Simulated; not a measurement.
## C: geometry relaxation (part 1 of 2)

C (P1, 10 atoms in the cell), computed with DFT LDA, scalar-relativistic, plane waves, PAW, no spin polarisation.

The structure derives from an entry of the Crystallography Open Database. It belongs to a series of runs on one base structure; here: all atoms moved at random, sigma 0.05 A a component; relaxed back. Figures and captions count atoms from 1; the log counts them from 0 in places.

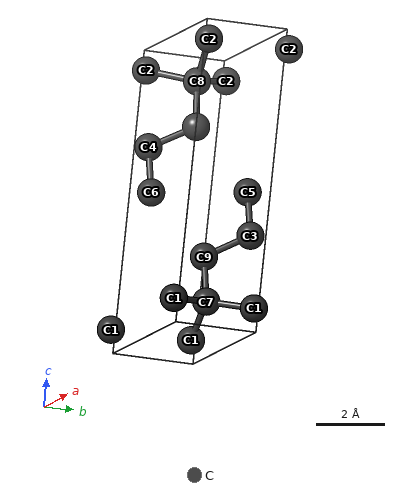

**Figure 1.** The input geometry (ball-and-stick view of the cell of the calculation, set on other vectors, seen at an oblique angle; atoms are numbered from 1 in the order of the input). An atom can appear more than once, as a periodic image.

### Input file
```yaml
crystal:
  lattice:
    - [1.2456453765, 0.7191736934, 10.2538776067]
    - [-1.2456453765, 0.7191736934, 10.2538776067]
    - [0.0, -1.4383473869, 10.2538776067]
  atoms:
    - { symbol: C, position: [0.017692449, 0.0333457031, 0.0301309232] }
    - { symbol: C, position: [0.9879188433, 0.9587482914, 0.982992344] }
    - { symbol: C, position: [0.1045571013, 0.1219301142, 0.1014242194] }
    - { symbol: C, position: [0.8777877564, 0.8777058241, 0.9149945698] }
    - { symbol: C, position: [0.1500296655, 0.1603596379, 0.1626073612] }
    - { symbol: C, position: [0.8241128119, 0.8690763809, 0.8302561663] }
    - { symbol: C, position: [0.3754684405, 0.3910653372, 0.3630993852] }
    - { symbol: C, position: [0.6637556614, 0.6019729536, 0.603867008] }
    - { symbol: C, position: [0.432546369, 0.4118677715, 0.4330930945] }
    - { symbol: C, position: [0.5661309019, 0.573927986, 0.5775349284] }
basis:
  ecutwfc: 420
kpoints:
  mp_grid: { grid: [12, 12, 12] }
hamiltonian:
  xc: lda
scf:
  occupations: { method: gaussian, width: 0.05 }
output:
  forces: true
  stress: true
  eigenvalues: true
relax:
  adjacent_minimum: "off"
  f_tol: 0.01
  max_steps: 80
  cell: { stress_tol: 0.1 }
```

Command:
```bash
dft run input.yaml --threads 2 --pin off --max-ram 5120MiB --backend cpu --events-out ev --progress --plain --runs-dir out
```

### Log
```
basis.fft_grid_basis auto: the FFT boxes are laid along the combinations [[1, 0, -1], [0, 1, -1], [0, 0, 1]] of the cell's own vectors, 2.491, 2.491 and 10.354 Å long. The dense box has 18×18×72 points. Along the cell's own vectors, as sized, it would have 72×72×72, 16.00 times as many. basis.fft_grid_basis: typed keeps the cell's own vectors: state it where this run's energies or levels are differenced outside the engine with another run's, or held beside a run that keeps those vectors.
Engine: dft, aarch64-unknown-linux-gnu
Pseudopotentials: kind: paw
Pseudopotential: C, paw, valence charge 4, recommended cutoff 420 eV (normal), C.paw
Functional definition: SPW92
  exchange = slater_x
  correlation = pw_c
Crystal: 10 atoms, lattice volume = 55.115 Å³
Basis set: ecut = 420 eV, 1031 PW (Γ), FFT grids on a1−a3, a2−a3, a3
Bands: 30, of which v1, the nominal top of the filled ones, is band 20 counted from 1 (19 counted from 0)
Symmetry: 1 space group operations
Space group: P1 (ITA 1), of the structure as read, at distance tolerance 3.8e-5 Å
k-points: 868 of 1728 (time reversal used)
Non-local potential: C, projectors of the file, l = 0: 2, l = 1: 2, l = 2: 1
PAW form: soft (Blöchl's): semilocal exchange-correlation on the pseudo side does not see the compensation charge
PAW frozen core: C, regenerated for the run's functional, and the local potential with it (the file was generated under x = pbe(κ = 0.804, μ = 0.2195149727645171), c = pbe(β = 0.06672455060314922))
PAW one-centre angular grid: C, 110 points (default); XC on 64 Gauss nodes
Initial density: superposition of atomic densities (neutral atoms: chi_scale 0, normalization atom), corrected by the library's trained network
Initial wavefunctions: pseudopotential atomic-orbital guess
Functional: x = slater, c = lda
SCF iter   1: F=—  HF=-2429.277247 eV  |F-HF|=—  |Δ(HF+E_count)|=         —  Δρ=8.38e-3  dr2=1.88e-2  ethr=1.77e-3  ⟨swp⟩=6.1  Hψ=125766  notcnv=0  defer=349
preconditioner: auto → none  [insulator: Δε(μ)=3.572 eV  Ē_g=17.142 eV  σ=0.050 eV  W_gap=1.00  n_scr=8 (ndim 8)  ℏωp=31.6 eV  f_vac=0.000  D(μ)=0.00/eV (n_scr^D=0)  ε∞_Penn≈4.4]
SCF iter   2: F=—  HF=-2429.271742 eV  |F-HF|=—  |Δ(HF+E_count)|=   5.50e-3  Δρ=3.90e-3  dr2=3.32e-3  ethr=4.70e-5  ⟨swp⟩=1.7  Hψ=43992  notcnv=0  defer=1439
SCF iter   3: F=—  HF=-2429.270732 eV  |F-HF|=—  |Δ(HF+E_count)|=   1.01e-3  Δρ=5.79e-4  dr2=2.68e-4  ethr=8.29e-6  ⟨swp⟩=2.1  Hψ=39307  notcnv=0  defer=1439
SCF iter   4: F=—  HF=-2429.270651 eV  |F-HF|=—  |Δ(HF+E_count)|=   8.09e-5  Δρ=9.65e-5  dr2=1.82e-6  ethr=6.70e-7  ⟨swp⟩=2.0  Hψ=33493  notcnv=0  defer=1439
SCF iter   5: F=—  HF=-2429.270651 eV  |F-HF|=—  |Δ(HF+E_count)|=   9.77e-8  Δρ=1.55e-5  dr2=4.42e-8  ethr=4.55e-9  ⟨swp⟩=2.2  Hψ=39778  notcnv=0  defer=1439
SCF iter   6: F=-2429.270651 eV  HF=-2429.270651 eV  |F-HF|=9.25e-10  |Δ(HF+E_count)|=   2.37e-9  Δρ=3.39e-6  dr2=2.59e-9  ethr=1.11e-10  ⟨swp⟩=7.6  Hψ=107446  notcnv=0
SCF 1 converged in 6 iterations: F = -2429.270651 eV  dr2 = 2.59e-9
  greatest PAW one-centre occupation: 0.646 electrons in one spin orbital (limit 2), on the C atom at site 2 (counted from 0), in its partial waves of l = 0
relax step   1: F+E_penalty+E_count = -2429.27065117 eV  Δ(F+E_penalty+E_count) = +0.000e0 eV  max|allowed force component| = 3.060e0 eV/Å  Δτ_max = 0.0000 Å  P = +1.640 GPa  Ω = 55.115 Å³  (6 SCF iters, dr2 threshold 1.00e-7 eV, accepted)
Crystal: 10 atoms, lattice volume = 55.221 Å³
Basis set: ecut = 420 eV, 1053 PW (Γ), FFT grids on a1−a3, a2−a3, a3
Initial density: handed on by an earlier stage of this run
Initial wavefunctions: those handed on with the density
iter 1 solved again at ethr=3.05e-4 eV; its pass at ethr=3.10e-3 eV (dr2=1.22e-1 eV) is discarded
SCF iter   1: F=—  HF=-2429.811738 eV  |F-HF|=—  |Δ(HF+E_count)|=         —  Δρ=2.12e-2  dr2=1.24e-1  ethr=3.05e-4  ⟨swp⟩=2.5  Hψ=157000  notcnv=0
preconditioner: auto → none  [insulator: Δε(μ)=4.173 eV  Ē_g=17.198 eV  σ=0.050 eV  W_gap=1.00  n_scr=8 (ndim 8)  ℏωp=31.6 eV  f_vac=0.000  D(μ)=0.00/eV (n_scr^D=0)  ε∞_Penn≈4.4]
SCF iter   2: F=—  HF=-2429.773898 eV  |F-HF|=—  |Δ(HF+E_count)|=   3.78e-2  Δρ=8.53e-3  dr2=1.46e-2  ethr=3.05e-4  ⟨swp⟩=3.0  Hψ=48244  notcnv=0
SCF iter   3: F=—  HF=-2429.770447 eV  |F-HF|=—  |Δ(HF+E_count)|=   3.45e-3  Δρ=1.61e-3  dr2=4.47e-4  ethr=3.64e-5  ⟨swp⟩=2.0  Hψ=43376  notcnv=0
SCF iter   4: F=—  HF=-2429.770419 eV  |F-HF|=—  |Δ(HF+E_count)|=   2.88e-5  Δρ=3.21e-4  dr2=3.06e-5  ethr=1.12e-6  ⟨swp⟩=2.4  Hψ=37276  notcnv=0
SCF iter   5: F=—  HF=-2429.770415 eV  |F-HF|=—  |Δ(HF+E_count)|=   3.98e-6  Δρ=6.30e-5  dr2=1.61e-6  ethr=7.65e-8  ⟨swp⟩=2.1  Hψ=35935  notcnv=0
SCF iter   6: F=-2429.770414 eV  HF=-2429.770414 eV  |F-HF|=2.19e-9  |Δ(HF+E_count)|=   2.92e-7  Δρ=1.06e-5  dr2=1.72e-8  ethr=2.50e-9  ⟨swp⟩=6.8  Hψ=117809  notcnv=0
SCF 2 converged in 6 iterations: F = -2429.770414 eV  dr2 = 1.72e-8
  greatest PAW one-centre occupation: 0.642 electrons in one spin orbital (limit 2), on the C atom at site 2 (counted from 0), in its partial waves of l = 0
relax step   2: F+E_penalty+E_count = -2429.77041444 eV  Δ(F+E_penalty+E_count) = -4.998e-1 eV  max|allowed force component| = 8.572e-1 eV/Å  Δτ_max = 0.0974 Å  P = -0.485 GPa  Ω = 55.221 Å³  energy of the carried Pulay correction = -8.787e-4 eV  (6 SCF iters, dr2 threshold 1.00e-6 eV, accepted)
Crystal: 10 atoms, lattice volume = 55.084 Å³
iter 1 solved again at ethr=5.25e-5 eV; its pass at ethr=3.10e-3 eV (dr2=2.10e-2 eV) is discarded
SCF iter   1: F=—  HF=-2429.863308 eV  |F-HF|=—  |Δ(HF+E_count)|=         —  Δρ=8.26e-3  dr2=2.10e-2  ethr=5.25e-5  ⟨swp⟩=2.6  Hψ=150934  notcnv=0
preconditioner: auto → none  [insulator: Δε(μ)=4.524 eV  Ē_g=17.242 eV  σ=0.050 eV  W_gap=1.00  n_scr=8 (ndim 8)  ℏωp=31.6 eV  f_vac=0.000  D(μ)=0.00/eV (n_scr^D=0)  ε∞_Penn≈4.4]
SCF iter   2: F=—  HF=-2429.855306 eV  |F-HF|=—  |Δ(HF+E_count)|=   8.00e-3  Δρ=3.16e-3  dr2=2.23e-3  ethr=5.25e-5  ⟨swp⟩=2.5  Hψ=41722  notcnv=0
SCF iter   3: F=—  HF=-2429.854557 eV  |F-HF|=—  |Δ(HF+E_count)|=   7.49e-4  Δρ=4.96e-4  dr2=4.54e-5  ethr=5.56e-6  ⟨swp⟩=2.8  Hψ=45466  notcnv=0
SCF iter   4: F=—  HF=-2429.854556 eV  |F-HF|=—  |Δ(HF+E_count)|=   1.19e-6  Δρ=1.15e-4  dr2=4.82e-6  ethr=1.13e-7  ⟨swp⟩=2.1  Hψ=35067  notcnv=0
iter 5 did not close the SCF: its close was put off for the readings that it lacked (scf_convergence_deferred on its scf_iter line)
SCF iter   5: F=-2429.854555 eV  HF=-2429.854555 eV  |F-HF|=8.25e-8  |Δ(HF+E_count)|=   7.66e-7  Δρ=1.61e-5  dr2=1.27e-7  ethr=1.20e-8  ⟨swp⟩=2.1  Hψ=36208  notcnv=0
SCF iter   6: F=-2429.854555 eV  HF=-2429.854555 eV  |F-HF|=1.71e-10  |Δ(HF+E_count)|=   2.11e-8  Δρ=3.94e-6  dr2=2.56e-9  ethr=3.16e-10  ⟨swp⟩=4.0  Hψ=104276  notcnv=0
SCF 3 converged in 6 iterations: F = -2429.854555 eV  dr2 = 2.56e-9
  greatest PAW one-centre occupation: 0.642 electrons in one spin orbital (limit 2), on the C atom at site 1 (counted from 0), in its partial waves of l = 0
relax step   3: F+E_penalty+E_count = -2429.85455546 eV  Δ(F+E_penalty+E_count) = -8.414e-2 eV  max|allowed force component| = 3.098e-2 eV/Å  Δτ_max = 0.0264 Å  P = +0.258 GPa  Ω = 55.084 Å³  energy of the carried Pulay correction = +2.547e-4 eV  (6 SCF iters, dr2 threshold 1.00e-6 eV, accepted)
Crystal: 10 atoms, lattice volume = 55.108 Å³
iter 1 solved again at ethr=2.12e-7 eV; its pass at ethr=3.10e-3 eV (dr2=8.50e-5 eV) is discarded
SCF iter   1: F=—  HF=-2429.854561 eV  |F-HF|=—  |Δ(HF+E_count)|=         —  Δρ=5.59e-4  dr2=8.36e-5  ethr=2.12e-7  ⟨swp⟩=2.7  Hψ=128176  notcnv=0
preconditioner: auto → none  [insulator: Δε(μ)=4.534 eV  Ē_g=17.236 eV  σ=0.050 eV  W_gap=1.00  n_scr=8 (ndim 8)  ℏωp=31.6 eV  f_vac=0.000  D(μ)=0.00/eV (n_scr^D=0)  ε∞_Penn≈4.4]
SCF iter   2: F=—  HF=-2429.854534 eV  |F-HF|=—  |Δ(HF+E_count)|=   2.68e-5  Δρ=2.31e-4  dr2=1.05e-5  ethr=2.09e-7  ⟨swp⟩=2.1  Hψ=41119  notcnv=0
iter 3 did not close the SCF: its close was put off for the readings that it lacked (scf_convergence_deferred on its scf_iter line)
SCF iter   3: F=-2429.854531 eV  HF=-2429.854532 eV  |F-HF|=1.91e-7  |Δ(HF+E_count)|=   2.54e-6  Δρ=3.84e-5  dr2=3.88e-7  ethr=2.63e-8  ⟨swp⟩=2.2  Hψ=43756  notcnv=0
iter 4 did not close the SCF: its close was put off for the readings that it lacked (scf_convergence_deferred on its scf_iter line)
SCF iter   4: F=-2429.854531 eV  HF=-2429.854531 eV  |F-HF|=7.27e-9  |Δ(HF+E_count)|=   5.52e-8  Δρ=1.09e-5  dr2=2.45e-8  ethr=9.70e-10  ⟨swp⟩=2.0  Hψ=35329  notcnv=0
iter 5 did not close the SCF: its close was put off for the readings that it lacked (scf_convergence_deferred on its scf_iter line)
SCF iter   5: F=-2429.854531 eV  HF=-2429.854531 eV  |F-HF|=5.68e-11  |Δ(HF+E_count)|=  8.31e-10  Δρ=1.59e-6  dr2=3.27e-10  ethr=6.12e-11  ⟨swp⟩=2.6  Hψ=36707  notcnv=0
SCF iter   6: F=-2429.854531 eV  HF=-2429.854531 eV  |F-HF|=0.00e0  |Δ(HF+E_count)|=  1.08e-10  Δρ=1.93e-7  dr2=4.98e-12  ethr=1.00e-12  ⟨swp⟩=2.2  Hψ=82281  notcnv=0
SCF 4 converged in 6 iterations: F = -2429.854531 eV  dr2 = 4.98e-12
relax step   4: F+E_penalty+E_count = -2429.85453145 eV  Δ(F+E_penalty+E_count) = +2.401e-5 eV  max|allowed force component| = 9.260e-3 eV/Å  Δτ_max = 0.0024 Å  P = +0.052 GPa  Ω = 55.108 Å³  energy of the carried Pulay correction = +5.798e-5 eV  (6 SCF iters, dr2 threshold 1.00e-6 eV, accepted)
Crystal: 10 atoms, lattice volume = 55.112 Å³
iter 1 solved again at ethr=6.95e-9 eV; its pass at ethr=3.10e-3 eV (dr2=2.78e-6 eV) is discarded
SCF iter   1: F=—  HF=-2429.854500 eV  |F-HF|=—  |Δ(HF+E_count)|=         —  Δρ=8.81e-5  dr2=2.65e-6  ethr=6.95e-9  ⟨swp⟩=2.0  Hψ=115259  notcnv=0
preconditioner: auto → none  [insulator: Δε(μ)=4.536 eV  Ē_g=17.235 eV  σ=0.050 eV  W_gap=1.00  n_scr=8 (ndim 8)  ℏωp=31.6 eV  f_vac=0.000  D(μ)=0.00/eV (n_scr^D=0)  ε∞_Penn≈4.4]
SCF iter   2: F=—  HF=-2429.854499 eV  |F-HF|=—  |Δ(HF+E_count)|=   8.62e-7  Δρ=3.39e-5  dr2=2.58e-7  ethr=6.62e-9  ⟨swp⟩=2.7  Hψ=39725  notcnv=0
iter 3 did not close the SCF: its close was put off for the readings that it lacked (scf_convergence_deferred on its scf_iter line)
SCF iter   3: F=-2429.854499 eV  HF=-2429.854499 eV  |F-HF|=8.13e-9  |Δ(HF+E_count)|=   6.71e-8  Δρ=8.24e-6  dr2=1.73e-8  ethr=6.45e-10  ⟨swp⟩=2.3  Hψ=43297  notcnv=0
iter 4 did not close the SCF: its close was put off for the readings that it lacked (scf_convergence_deferred on its scf_iter line)
SCF iter   4: F=-2429.854499 eV  HF=-2429.854499 eV  |F-HF|=4.55e-13  |Δ(HF+E_count)|=   2.70e-9  Δρ=2.08e-6  dr2=6.53e-10  ethr=4.31e-11  ⟨swp⟩=2.1  Hψ=34784  notcnv=0
iter 5 did not close the SCF: its close was put off for the readings that it lacked (scf_convergence_deferred on its scf_iter line)
SCF iter   5: F=-2429.854499 eV  HF=-2429.854499 eV  |F-HF|=4.55e-13  |Δ(HF+E_count)|=  6.73e-11  Δρ=1.93e-7  dr2=5.34e-12  ethr=1.63e-12  ⟨swp⟩=2.2  Hψ=38832  notcnv=0
SCF iter   6: F=-2429.854499 eV  HF=-2429.854499 eV  |F-HF|=4.55e-13  |Δ(HF+E_count)|=  9.09e-13  Δρ=2.99e-8  dr2=1.71e-13  ethr=1.00e-12  ⟨swp⟩=1.3  Hψ=58800  notcnv=0
SCF 5 converged in 6 iterations: F = -2429.854499 eV  dr2 = 1.71e-13
relax step   5: F+E_penalty+E_count = -2429.85449928 eV  Δ(F+E_penalty+E_count) = +3.216e-5 eV  max|allowed force component| = 6.960e-4 eV/Å  Δτ_max = 0.0003 Å  P = +0.012 GPa  Ω = 55.112 Å³  energy of the carried Pulay correction = +2.023e-5 eV  (6 SCF iters, dr2 threshold 2.85e-8 eV, accepted)
Initial wavefunctions: pseudopotential atomic-orbital guess (no wavefunctions were taken with the density)
iter 1 solved again at ethr=5.89e-9 eV; its pass at ethr=3.10e-3 eV (dr2=2.35e-6 eV) is discarded
SCF iter   1: F=—  HF=-2429.854489 eV  |F-HF|=—  |Δ(HF+E_count)|=         —  Δρ=3.52e-7  dr2=1.11e-11  ethr=5.89e-9  ⟨swp⟩=3.9  Hψ=204136  notcnv=0
eigensolver tolerance schedule: the retry pair's looser diagonalisation over-reported the residual by 211282.82 of it (diagonalisation noise at 0.67 of the residual, at the tolerance the schedule requests for it); recorded, not acted on — ethr = c·dr2/N_el stays at c = 1.0e-1
iter 2 did not close the SCF: its close was put off for the readings that it lacked (scf_convergence_deferred on its scf_iter line)
SCF iter   2: F=-2429.854489 eV  HF=-2429.854489 eV  |F-HF|=1.82e-12  |Δ(HF+E_count)|=   2.70e-8  Δρ=1.75e-7  dr2=2.54e-12  ethr=1.00e-12  ⟨swp⟩=2.7  Hψ=45173  notcnv=0
iter 3 did not close the SCF: its close was put off for the readings that it lacked (scf_convergence_deferred on its scf_iter line)
SCF iter   3: F=-2429.854489 eV  HF=-2429.854489 eV  |F-HF|=4.55e-13  |Δ(HF+E_count)|=  1.36e-12  Δρ=7.96e-8  dr2=4.65e-13  ethr=1.00e-12  ⟨swp⟩=1.0  Hψ=26040  notcnv=0
iter 4 did not close the SCF: its close was put off for the readings that it lacked (scf_convergence_deferred on its scf_iter line)
SCF iter   4: F=-2429.854489 eV  HF=-2429.854489 eV  |F-HF|=0.00e0  |Δ(HF+E_count)|=  4.55e-13  Δρ=4.28e-9  dr2=1.21e-14  ethr=1.00e-12  ⟨swp⟩=1.0  Hψ=26040  notcnv=0
iter 5 did not close the SCF: its close was put off for the readings that it lacked (scf_convergence_deferred on its scf_iter line)
SCF iter   5: F=-2429.854489 eV  HF=-2429.854489 eV  |F-HF|=9.09e-13  |Δ(HF+E_count)|=  9.09e-13  Δρ=2.18e-9  dr2=1.62e-15  ethr=1.00e-12  ⟨swp⟩=1.0  Hψ=26040  notcnv=0
SCF iter   6: F=-2429.854489 eV  HF=-2429.854489 eV  |F-HF|=4.55e-13  |Δ(HF+E_count)|=  9.09e-13  Δρ=9.60e-10  dr2=3.17e-16  ethr=1.00e-12  ⟨swp⟩=1.3  Hψ=56958  notcnv=0
SCF 6 converged in 6 iterations: F = -2429.854489 eV  dr2 = 3.17e-16
relax step   6: F+E_penalty+E_count = -2429.85448930 eV  Δ(F+E_penalty+E_count) = +9.988e-6 eV  max|allowed force component| = 6.944e-4 eV/Å  Δτ_max = 0.0000 Å  P = +0.015 GPa  Ω = 55.112 Å³  stress off target by 3.87e-2 GPa  SCF on the basis re-selected at this cell (its energy is not comparable with the rows above)  (6 SCF iters)
```

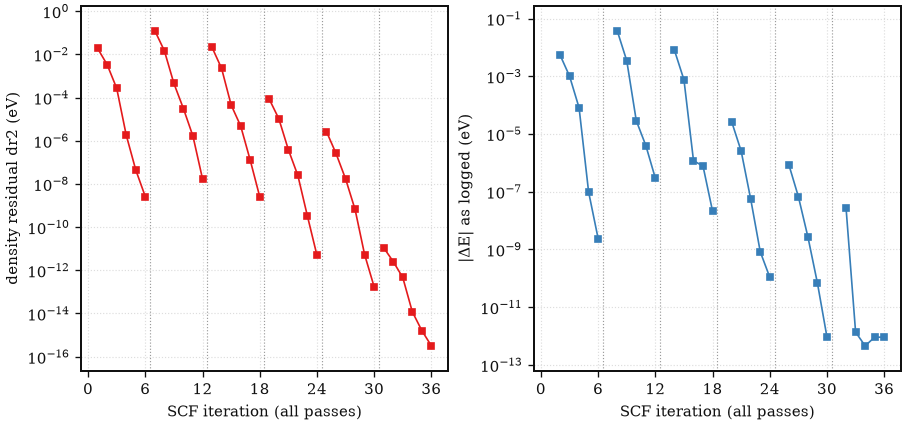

**Figure 2.** Convergence of the self-consistent field: density residual dr2 and size of the energy change against the SCF iteration. The dotted lines part the SCF passes of the relaxation: geometry steps, rejected trials and re-solves on a re-selected basis. The 6 passes take 6 iterations each, 36 in all.

Time and hardware: the LDA cell relaxation behind this (10 atoms in its input) took 7.7 min on 2 threads of Arm Neoverse V2, with a peak memory of 1.4 GiB. The host was shared with other jobs. The program was a development build.
